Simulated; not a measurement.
# V_Cl in CdCl₂ by PBEsol and HSE06

A Cl vacancy (V_Cl) in CdCl₂ (R3̄m), in a supercell of 72 atoms, run with PBEsol and with HSE06, both on PBEsol geometries. Chemical potentials are those of the pure elements in each functional. For Cl this is the Cl-rich limit, where the defect costs the most; other conditions shift all charge states alike. Each panel has its own valence edge at zero. The table lists the levels that lie inside the gap in both.

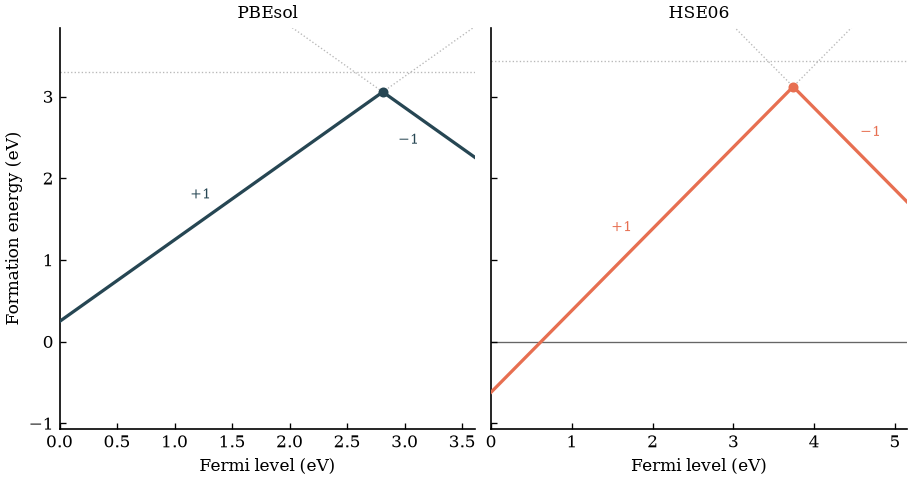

```
level above the valence edge (eV)  PBEsol  HSE06
                         ε(+1/−1)    2.81   3.74
                              gap    3.61   5.15
```

The gap opens from 3.61 eV in PBEsol to 5.15 eV in HSE06. Through the gap the lowest state goes +1 → −1 in both. ε(+1/−1) moves up by 0.93 eV, counted from each one's valence edge. Charge states from +1 to −1 were run. Where a line runs below zero the crystal would take up the defect until the Fermi level has moved. Dotted lines continue the other charge states.

Values given without a source come from calculations.

Wall times in the study that this comes from, which may hold more runs than are used here, on shared hosts:

| run | level | formula | atoms | charge | k-mesh | cutoff | hardware | wall time |
| --- | --- | --- | --- | --- | --- | --- | --- | --- |
| cell relaxation | PBEsol | CdCl2 | 3 | 0 | 8×8×8 | 420 eV | 32 threads of Arm Neoverse V2 | 2.4 s |
| DFPT phonons | PBEsol | CdCl2 | 3 | 0 | 7×7×7 | 420 eV | 32 threads of Arm Neoverse V2 | 12 s |
| relaxation of atoms | PBEsol | Cd24Cl47 | 71 | -1 | 1×1×1 | 420 eV | 1 × NVIDIA GB200 with 32 threads of Arm Neoverse V2 | 11 s |
| relaxation of atoms | PBEsol, spin-polarised | Cd24Cl47 | 71 | 0 | 1×1×1 | 420 eV | 1 × NVIDIA GB200 with 32 threads of Arm Neoverse V2 | 5.4 s |
| relaxation of atoms | PBEsol | Cd24Cl47 | 71 | +1 | 1×1×1 | 420 eV | 1 × NVIDIA GB200 with 32 threads of Arm Neoverse V2 | 4.7 s |
| relaxation of atoms and bands | PBEsol | CdCl2 | 9 | 0 | 1×4×2 | 420 eV | 32 threads of Arm Neoverse V2 | 12 s |
| place-levels (post-processing) | PBEsol | Cd24Cl47 | 71 | 0 | – | – | 32 threads of Arm Neoverse V2 | 0.09 s |
| SCF, from a saved state | HSE06 | Cd24Cl47 | 71 | -1 | 1×1×1 | 420 eV | 1 × NVIDIA GB200 with 32 threads of Arm Neoverse V2 | 10 s |
| SCF and fields at the nuclei, from a saved state | HSE06, spin-polarised | Cd24Cl47 | 71 | 0 | 1×1×1 | 420 eV | 1 × NVIDIA GB200 with 32 threads of Arm Neoverse V2 | 22 s |
| SCF, from a saved state | HSE06 | Cd24Cl47 | 71 | +1 | 1×1×1 | 420 eV | 1 × NVIDIA GB200 with 32 threads of Arm Neoverse V2 | 8.4 s |
| SCF and bands | HSE06 | CdCl2 | 9 | 0 | 1×4×2 | 420 eV | 1 × NVIDIA GB200 with 32 threads of Arm Neoverse V2 | 3.9 min |
| place-levels (post-processing) | HSE06 | Cd24Cl47 | 71 | 0 | – | – | 32 threads of Arm Neoverse V2 | 0.18 s |

Each time is that of one step. Some steps read the files of earlier runs, which need not all be listed here.
